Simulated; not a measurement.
# The band structure of TiS, by shell

TiS, trigonal, space group R3̄m (No. 166), a = 3.417 Å and c = 26.455 Å. Calculated with the LDA functional (a plane-wave cutoff of 420 eV and 12 × 12 × 12 k-points). The size of the dots shows how much of each state lies on each shell, as shares of the weight projected on atoms.

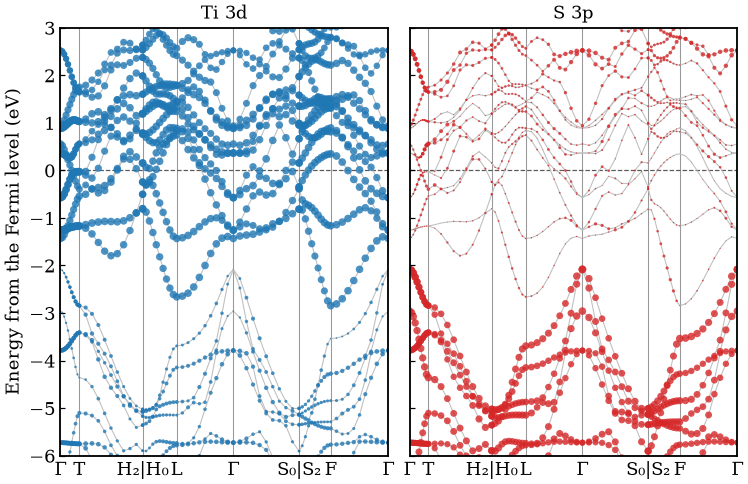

Within 0.3 eV of the Fermi level the states on these lines have 94 % of their weight on Ti 3d and 6 % on S 3p.

Cost of the run (SCF and bands, LDA, TiS, 6 atoms, k-mesh 12×12×12, cutoff 420 eV): 17 s of wall time on 4 threads of Arm Neoverse V2, shared host.
